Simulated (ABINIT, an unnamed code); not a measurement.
# A GW chain in ABINIT: CuCl (R3m), part 2 of 3

Wanted: ground state, empty states, screening and self-energy for CuCl (R3m).

ABINIT 10.8.3; LDA and many-body steps on it, plane waves. Known limits of the many-body steps: not at the basis limit; d shell near the gap, gap tends to lie low; coarse k mesh.

So far. Step 2 (Ground state): The gap is direct, at Γ.

In doubt: a PseudoDojo file used here is known to give poor structures and forces, which bears on pressures, cells, forces and phonons.

### 3. Bands along the symmetry lines

Level of this step: DFT, LDA, plane waves, norm-conserving pseudopotentials (ABINIT).

The cheap functional maps the bands first; the places of the edges decide which points the dearer methods must see.

The input, run.abi:

```
acell 3*1.0 Angstrom
rprim 
  1.917158992637 1.106872260478 3.068559507900
  -1.917158992637 1.106872260478 3.068559507900
  -0.000000000000 -2.213744520957 3.068559507900
ntypat 2
znucl 29 17
natom 2
typat 1 2
xred 
  0.987294000000 0.987294000000 0.987294000000
  0.245706000000 0.245706000000 0.245706000000
pp_dirpath "pseudos"
pseudos "Cu.upf, Cl.upf"
ecut 38
iscf -2
irdden 1
kptopt 0
nkpt 59
kpt 
  0.00000000 0.00000000 0.00000000
  0.06250000 0.06250000 0.06250000
  0.12500000 0.12500000 0.12500000
  0.18750000 0.18750000 0.18750000
  0.25000000 0.25000000 0.25000000
  0.31250000 0.31250000 0.31250000
  0.37500000 0.37500000 0.37500000
  0.43750000 0.43750000 0.43750000
  0.50000000 0.50000000 0.50000000
  0.53082379 0.46917621 0.50000000
  0.56164757 0.43835243 0.50000000
  0.59247136 0.40752864 0.50000000
  0.62329514 0.37670486 0.50000000
  0.65411893 0.34588107 0.50000000
  0.68494272 0.31505728 0.50000000
  0.71576650 0.28423350 0.50000000
  0.74659029 0.25340971 0.50000000
  0.50000000 -0.25340971 0.25340971
  0.50000000 -0.22173350 0.22173350
  0.50000000 -0.19005728 0.19005728
  0.50000000 -0.15838107 0.15838107
  0.50000000 -0.12670486 0.12670486
  0.50000000 -0.09502864 0.09502864
  0.50000000 -0.06335243 0.06335243
  0.50000000 -0.03167621 0.03167621
  0.50000000 0.00000000 0.00000000
  0.43750000 0.00000000 0.00000000
  0.37500000 0.00000000 0.00000000
  0.31250000 0.00000000 0.00000000
  0.25000000 0.00000000 0.00000000
  0.18750000 0.00000000 0.00000000
  0.12500000 0.00000000 0.00000000
  0.06250000 0.00000000 0.00000000
  0.00000000 0.00000000 0.00000000
  0.04708811 -0.04708811 0.00000000
  0.09417621 -0.09417621 0.00000000
  0.14126432 -0.14126432 0.00000000
  0.18835242 -0.18835242 0.00000000
  0.23544053 -0.23544053 0.00000000
  0.28252864 -0.28252864 0.00000000
  0.32961674 -0.32961674 0.00000000
  0.37670485 -0.37670485 0.00000000
  0.62329515 0.00000000 0.37670485
  0.60788326 0.00000000 0.39211674
  0.59247136 0.00000000 0.40752864
  0.57705947 0.00000000 0.42294053
  0.56164758 0.00000000 0.43835242
  0.54623568 0.00000000 0.45376432
  0.53082379 0.00000000 0.46917621
  0.51541189 0.00000000 0.48458811
  0.50000000 0.00000000 0.50000000
  0.43750000 0.00000000 0.43750000
  0.37500000 0.00000000 0.37500000
  0.31250000 0.00000000 0.31250000
  0.25000000 0.00000000 0.25000000
  0.18750000 0.00000000 0.18750000
  0.12500000 0.00000000 0.12500000
  0.06250000 0.00000000 0.06250000
  0.00000000 0.00000000 0.00000000
istwfk *1
nband 20
nbdbuf 2
tolwfr 1e-08
nstep 40
prtwf 0
prtvol 0
indata_prefix "in"
outdata_prefix "out"
tmpdata_prefix "tmp"
```

The run is started by

```sh
$ OMP_NUM_THREADS=1 mpirun -n 4 abinit run.abi > log
```

Numbers of over 12 decimals in the logs are rounded to 6 here.

The program printed:

```text
.Version 10.8.3 of ABINIT. v10.8.2 released Aug 2026.

 Symmetries : space group R3 m (#160); Bravais hR (rhombohedral)
[... echo of the input left out ...]
== DATASET  1 ==================================================================
-   mpi_nproc: 4, omp_nthreads: 1 (-1 if OMP is not activated)

--- !DatasetInfo
iteration_state: {dtset: 1, }
dimensions: {natom: 2, nkpt: 59, mband: 20, nsppol: 1, nspinor: 1, nspden: 1, mpw: 2970, }
cutoff_energies: {ecut:  38.0, pawecutdg:  -1.0, }
electrons: {nelect:   2.60000000E+01, charge:   0.00000000E+00, occopt:   1.00000000E+00, tsmear:   1.00000000E-02, }

 Real(R)+Recip(G) space primitive vectors, cartesian coordinates (Bohr,Bohr^-1):
 R(1)=  3.6229054  2.0916854  5.7987371  G(1)=  0.1380108  0.0796806  0.0574838
 R(2)= -3.6229054  2.0916854  5.7987371  G(2)= -0.1380108  0.0796806  0.0574838
 R(3)=  0.0000000 -4.1833709  5.7987371  G(3)=  0.0000000 -0.1593611  0.0574838
 Unit cell volume ucvol=  2.6365623E+02 bohr^3
 Angles (23,13,12)=  6.08862747E+01  6.08862747E+01  6.08862747E+01 degrees

 getcut: wavevector=  0.0000  0.0000  0.0000  ngfft=  40  40  40
         ecut(hartree)=     38.000   => boxcut(ratio)=   2.01632

--- Pseudopotential description ------------------------------------------------
- Cu Generated using ONCVPSP code by D. R. Hamann
- 29.00000  19.00000  180309                  znucl, zion, pspdat
12 -1012 2 -1 1456                            pspcod,pspxc,lmax,lloc,mmax
     nproj     2     2     2
  pspatm : epsatm=   21.75811831
         --- l  ekb(1:nproj) -->
             0    4.991760   -0.405763
             1   -3.530089   -0.777937
             2   -6.934749   -2.529723
 pspatm: atomic psp has been read  and splines computed

- Cl Generated using ONCVPSP code by D. R. Hamann
- 17.00000   7.00000  180309                  znucl, zion, pspdat
12 -1012 2 -1 1016                            pspcod,pspxc,lmax,lloc,mmax
     nproj     2     2     2
  pspatm : epsatm=    8.88507506
         --- l  ekb(1:nproj) -->
[...]
pspatm: atomic psp has been read  and splines computed

--------------------------------------------------------------------------------

================================================================================
 prteigrs : about to open file out_EIG
 Non-SCF case, kpt    1 (  0.00000  0.00000  0.00000), residuals and eigenvalues=
  7.84E-09  2.80E-09  7.05E-09  2.62E-09  6.86E-09  3.56E-09  1.00E-08  3.27E-09
  2.08E-09  2.71E-09  8.38E-09  4.84E-09  4.04E-09  8.70E-09  2.16E-09  3.23E-09
  2.78E-09  7.61E-09  1.71E-06  4.39E-09
 -3.9035E+00 -2.3549E+00 -2.3549E+00 -2.3543E+00 -4.6803E-01 -3.0100E-02
 -3.0100E-02 -2.0949E-02  9.4788E-02  9.4788E-02  1.4990E-01  1.5429E-01
  1.5429E-01  1.6882E-01  3.9183E-01  3.9183E-01  4.0356E-01  5.7511E-01
  5.7511E-01  6.1255E-01
 Non-SCF case, kpt    2 (  0.06250  0.06250  0.06250), residuals and eigenvalues=
[...]
5.6834E-01  6.2142E-01
 Non-SCF case, kpt    3 (  0.12500  0.12500  0.12500), residuals and eigenvalues=
[...]
7.97E-09  6.97E-09  3.02E-07  9.28E-06
[...]
5.5546E-01  6.2901E-01
[...]
Non-SCF case, kpt   58 (  0.06250  0.00000  0.06250), residuals and eigenvalues=
[...]
5.7631E-01  6.2483E-01
 Non-SCF case, kpt   59 (  0.00000  0.00000  0.00000), residuals and eigenvalues=
[...]
-3.0100E-02 -2.0949E-02  9.4788E-02  9.4788E-02  1.4990E-01  1.5429E-01
  1.5429E-01  1.6882E-01  3.9183E-01  3.9183E-01  4.0356E-01  5.7511E-01
  5.7511E-01  6.1255E-01

--- !ResultsGS
iteration_state: {dtset: 1, }
comment   : Summary of ground state results
lattice_vectors:
- [  3.6229054,   2.0916854,   5.7987371, ]
- [ -3.6229054,   2.0916854,   5.7987371, ]
- [ -0.0000000,  -4.1833709,   5.7987371, ]
lattice_lengths: [   7.15024,    7.15024,    7.15024, ]
lattice_angles: [ 60.886,  60.886,  60.886, ] # degrees, (23, 13, 12)
lattice_volume:   2.6365623E+02
convergence: {deltae:  0.000E+00, res2:  0.000E+00, residm:  9.995E-09, diffor:  0.000E+00, }
etotal    :  -2.05884412E+02
entropy   :   0.00000000E+00
fermie    :   1.54294507E-01
cartesian_stress_tensor: null
pressure_GPa: null
xred      :
- [  9.8729E-01,   9.8729E-01,   9.8729E-01, Cu]
- [  2.4571E-01,   2.4571E-01,   2.4571E-01, Cl]
cartesian_forces: null
force_length_stats: {min: null, max: null, mean: null, }

 Integrated electronic density in atomic spheres:
 ------------------------------------------------
 Atom  Sphere_radius  Integrated_density
[...]
================================================================================

 ----iterations are completed or convergence reached----

 Mean square residual over all n,k,spin=   50.754E-10; max=  99.951E-10
 reduced coordinates (array xred) for    2 atoms
       0.987294000000      0.987294000000      0.987294000000
       0.245706000000      0.245706000000      0.245706000000

 cartesian coordinates (angstrom) at end:
[...]
length scales=  1.889726125908  1.889726125908  1.889726125908 bohr
              =  1.000000000000  1.000000000000  1.000000000000 angstroms
 prteigrs : about to open file out_EIG
 Eigenvalues (hartree) for nkpt=  59  k points:
 kpt#   1, nband= 20, wtk=  1.00000, kpt=  0.0000  0.0000  0.0000 (reduced coord)
[...]
kpt#   2, nband= 20, wtk=  1.00000, kpt=  0.0625  0.0625  0.0625 (reduced coord)
[...]
kpt#   3, nband= 20, wtk=  1.00000, kpt=  0.1250  0.1250  0.1250 (reduced coord)
[...]
kpt#  58, nband= 20, wtk=  1.00000, kpt=  0.0625  0.0000  0.0625 (reduced coord)
[...]
0.40480    0.55677    0.57631    0.62483
 kpt#  59, nband= 20, wtk=  1.00000, kpt=  0.0000  0.0000  0.0000 (reduced coord)
  -3.90346   -2.35487   -2.35487   -2.35434   -0.46803   -0.03010   -0.03010   -0.02095
   0.09479    0.09479    0.14990    0.15429    0.15429    0.16882    0.39183    0.39183
   0.40356    0.57511    0.57511    0.61255

== END DATASET(S) ==============================================================
================================================================================

 -outvars: echo values of variables after computation  --------
            nband          20
             nkpt          59
          spgroup         160
 [... the other variables as echoed above ...]

 Calculation completed.
```

Numbers from this step:

- gap: 0.3954 eV
- k of the valence top: 0, 0, 0
- k of the conduction bottom: 0, 0, 0
- least direct gap: 0.3954 eV

The gap is 0.395 eV, as in the run before at this level.

The electronic bands at the labelled points (eV, zero at the top of the highest filled band):

| point | band 10 | band 11 | band 12 | band 13 | band 14 | band 15 | band 16 | band 17 |
| --- | --- | --- | --- | --- | --- | --- | --- | --- |
| Γ | -1.62 | -0.12 | 0.00 | 0.00 | 0.40 | 6.46 | 6.46 | 6.78 |
| T | -1.53 | -1.41 | -0.54 | -0.54 | 2.60 | 6.75 | 6.82 | 6.82 |
| H2 | -1.72 | -1.44 | -1.23 | -0.88 | 4.90 | 5.19 | 7.21 | 7.68 |
| jump to H0 | -1.72 | -1.44 | -1.23 | -0.88 | 4.90 | 5.19 | 7.21 | 7.68 |
| L | -1.55 | -1.49 | -0.71 | -0.60 | 2.79 | 6.67 | 6.99 | 7.17 |
| Γ | -1.62 | -0.12 | 0.00 | 0.00 | 0.40 | 6.46 | 6.46 | 6.78 |
| S0 | -1.55 | -1.48 | -1.15 | -0.98 | 4.16 | 4.95 | 7.93 | 9.12 |
| jump to S2 | -1.55 | -1.48 | -1.15 | -0.98 | 4.16 | 4.95 | 7.93 | 9.12 |
| F | -1.50 | -1.43 | -1.22 | -1.20 | 3.25 | 4.36 | 8.60 | 10.88 |
| Γ | -1.62 | -0.12 | 0.00 | 0.00 | 0.40 | 6.46 | 6.46 | 6.78 |

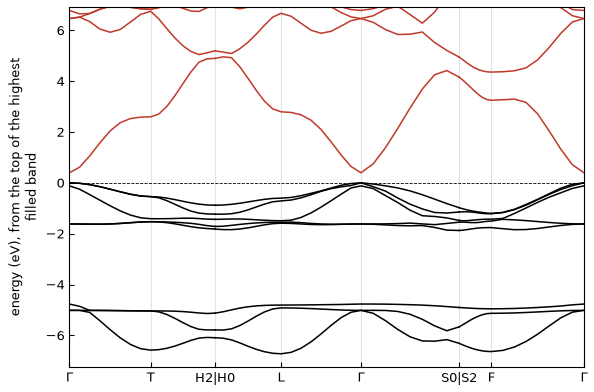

Electronic bands along the path; lines of filled and empty bands in two colours.

### 4. Empty states on the mesh, 4×4×4 mesh, 109 bands

The sums over transitions need many empty states on a uniform mesh; this step solves for them.

The input, run.abi:

```
acell 3*1.0 Angstrom
rprim 
  1.917158992637 1.106872260478 3.068559507900
  -1.917158992637 1.106872260478 3.068559507900
  -0.000000000000 -2.213744520957 3.068559507900
ntypat 2
znucl 29 17
natom 2
typat 1 2
xred 
  0.987294000000 0.987294000000 0.987294000000
  0.245706000000 0.245706000000 0.245706000000
pp_dirpath "pseudos"
pseudos "Cu.upf, Cl.upf"
ecut 38
ngkpt 4 4 4
nshiftk 1
shiftk 0 0 0
kptopt 1
chksymbreak 0
irdden 1
istwfk *1
nband 109
prtvol 0
optdriver 6
gwr_task "HDIAGO"
paral_kgb 0
occopt 1
indata_prefix "in"
outdata_prefix "out"
tmpdata_prefix "tmp"
```

The program printed:

```text
[banner, memory and clock lines left out]
.Version 10.8.3 of ABINIT. v10.8.2 released Aug 2026.

 Symmetries : space group R3 m (#160); Bravais hR (rhombohedral)
[... echo of the input left out ...]
== DATASET  1 ==================================================================
-   mpi_nproc: 4, omp_nthreads: 1 (-1 if OMP is not activated)

--- !DatasetInfo
iteration_state: {dtset: 1, }
dimensions: {natom: 2, nkpt: 13, mband: 109, nsppol: 1, nspinor: 1, nspden: 1, mpw: 2970, }
cutoff_energies: {ecut:  38.0, pawecutdg:  -1.0, }
electrons: {nelect:   2.60000000E+01, charge:   0.00000000E+00, occopt:   1.00000000E+00, tsmear:   1.00000000E-02, }

.Using double precision arithmetic; gwpc =  8

- Reading GS density from: in_DEN

--- Pseudopotential description ------------------------------------------------
- Cu Generated using ONCVPSP code by D. R. Hamann
- 29.00000  19.00000  180309                  znucl, zion, pspdat
12 -1012 2 -1 1456                            pspcod,pspxc,lmax,lloc,mmax
     nproj     2     2     2
  pspatm : epsatm=   21.75811831
         --- l  ekb(1:nproj) -->
             0    4.991760   -0.405763
             1   -3.530089   -0.777937
             2   -6.934749   -2.529723
 pspatm: atomic psp has been read  and splines computed

- Cl Generated using ONCVPSP code by D. R. Hamann
- 17.00000   7.00000  180309                  znucl, zion, pspdat
12 -1012 2 -1 1016                            pspcod,pspxc,lmax,lloc,mmax
     nproj     2     2     2
  pspatm : epsatm=    8.88507506
         --- l  ekb(1:nproj) -->
             0    8.195043    0.715728
             1    3.854313    1.104197
             2   -2.920207   -0.831515
 pspatm: atomic psp has been read  and splines computed

   7.96723027E+02                                ecore*ucvol(ha*bohr**3)

 Total charge density [el/Bohr^3]
)     Maximum=    4.4092E+00  at reduced coord.    0.0250    0.0250    0.9000
)     Minimum=    2.0793E-03  at reduced coord.    0.5000    0.5000    0.5000
   Integrated=    2.6000E+01

 === KS gaps after direct diagonalization ===
 Direct band gap semiconductor
 Fundamental gap:     0.395 (eV)
   VBM:     4.199 (eV) at k: [ 0.0000E+00,  0.0000E+00,  0.0000E+00]
   CBM:     4.594 (eV) at k: [ 0.0000E+00,  0.0000E+00,  0.0000E+00]
 Direct gap:         0.395 (eV) at k: [ 0.0000E+00,  0.0000E+00,  0.0000E+00]

== END DATASET(S) ==============================================================

 -outvars: echo values of variables after computation  --------
           etotal      0.0000000000E+00
            nband         109
             nkpt          13
          spgroup         160
 [... the other variables as echoed above ...]

 Calculation completed.
```

Numbers from this step:

- gap: 0.3953 eV
- k of the valence top: 0, 0, 0
- k of the conduction bottom: 0, 0, 0
- least direct gap: 0.3953 eV
- k points computed: 13
- lowest point of the top converged band, above the valence top: 89.1996 eV

On this mesh the gap is 0.395 eV.

### 5. Screening, 4×4×4 mesh, 101 bands, screening to 176.9 eV

The RPA dielectric matrix is built and inverted for each q.

This step: RPA screening on LDA, plane waves, norm-conserving pseudopotentials.

run.abi: that of step 4 with these lines changed.

```diff
@@ -20,10 +20,11 @@
 chksymbreak 0
-irdden 1
 istwfk *1
-nband 109
-prtvol 0
-optdriver 6
-gwr_task "HDIAGO"
-paral_kgb 0
 occopt 1
+irdwfk 1
+optdriver 3
+nband 101
+ecuteps 6.5
+inclvkb 2
+awtr 1
+symchi 1
 indata_prefix "in"
```

The program printed:

```text
.Version 10.8.3 of ABINIT. v10.8.2 released Aug 2026.

 Symmetries : space group R3 m (#160); Bravais hR (rhombohedral)
[... echo of the input left out ...]
== DATASET  1 ==================================================================
-   mpi_nproc: 4, omp_nthreads: 1 (-1 if OMP is not activated)

--- !DatasetInfo
iteration_state: {dtset: 1, }
dimensions: {natom: 2, nkpt: 13, mband: 101, nsppol: 1, nspinor: 1, nspden: 1, mpw: 2970, }
cutoff_energies: {ecut:  38.0, pawecutdg:  -1.0, }
electrons: {nelect:   2.60000000E+01, charge:   0.00000000E+00, occopt:   1.00000000E+00, tsmear:   1.00000000E-02, }

 SCREENING: Calculation of the susceptibility and dielectric matrices

 Based on a program developped by R.W. Godby, V. Olevano, G. Onida, and L. Reining.
 Incorporated in ABINIT by V. Olevano, G.-M. Rignanese, and M. Torrent.
.Using double precision arithmetic ; gwpc =  8

[... cell and pseudopotentials left out ...]
--------------------------------------------------------------------------------

 ==== K-mesh for the wavefunctions ====
 Number of points in the irreducible wedge :    13
[... list of points left out ...]
 Together with  6 symmetry operations and time-reversal symmetry
 yields    64 points in the full Brillouin Zone.

 ==== Q-mesh for the screening function ====
 Number of points in the irreducible wedge :    13
[... list of points left out ...]
 Together with  6 symmetry operations and time-reversal symmetry
 yields    64 points in the full Brillouin Zone.

 setmesh: FFT mesh size selected  =    27x   27x   27
          total number of points  =        19683

 vcoul_init : cutoff-mode = AUXILIARY_FUNCTION
 q-points for optical limit:   1
     1)      0.000010    0.000020    0.000030

- screening: taking advantage of time-reversal symmetry
- Maximum band index for partially occupied states nbvw = 13
- Remaining bands to be divided among processors   nbcw = 88
- Number of bands treated by each node ~22

 Number of electrons calculated from density =   26.0000; Expected =   26.0000
 average of density, n =  0.098613
 r_s =    1.3427
 omega_plasma =   30.2917 [eV]

 calculating chi0 at frequencies [eV] :
  1    0.000000E+00    0.000000E+00
  2    0.000000E+00    3.029167E+01

--------------------------------------------------------------------------------
  q-point number  1        q = ( 0.000000, 0.000000, 0.000000) [r.l.u.]
--------------------------------------------------------------------------------
[... chi0 elements left out ...]
 For q-point:  0.000010 0.000020 0.000030
  dielectric constant =  23.7753
  dielectric constant without local fields =  24.3618

  Average fulfillment of the sum rule on Im[epsilon] for q-point    1 :     48.14  [%]
[... wings left out ...]
  q-point number  2        q = ( 0.250000, 0.000000, 0.000000) [r.l.u.]
--------------------------------------------------------------------------------
[... chi0 elements left out ...]
  Average fulfillment of the sum rule on Im[epsilon] for q-point    2 :     56.83  [%]

 [... 11 further q-points ...]
```

This step gave:

| Quantity | Value |
| --- | --- |
| ε∞ with local fields, on this mesh, along the program's q direction | 23.78 |
| the same without local fields | 24.36 |
| plasma frequency | 30.29 eV |
| plane waves in the screening matrix | 181 |

Local fields lower ε∞ by 2 %. On a Γ-centred mesh this coarse the value itself is usually too large, while a short band sum pulls it down.

(Part 2 of 3 ends here.)

[Paths, hosts, dates, memory and timing lines, banners, echoed tables and standing remarks are left out of the program output.]

[Logs are printed without paths, hosts, clocks, repeated set-up lines and the standing remarks that a program may print on its own settings, such as how far it seeks lower states.]

[Runs of the session that timed out or met a known fault of the program may be left out.]

[Hosts, paths, dates, database ids (printed as entryN), source tags and the programs' standing remarks are cut or masked in the printed files.]

[G0W0 gaps are taken among the corrected bands and points alone; a level outside them can change the order at an edge.]

[Where the unnamed code stands beside ABINIT at settings called matched, ABINIT's density can come from a denser mesh and the files from another edition; pairs whose starting gaps differed by over 0.03 eV were left out, so agreement reads better than it is.]
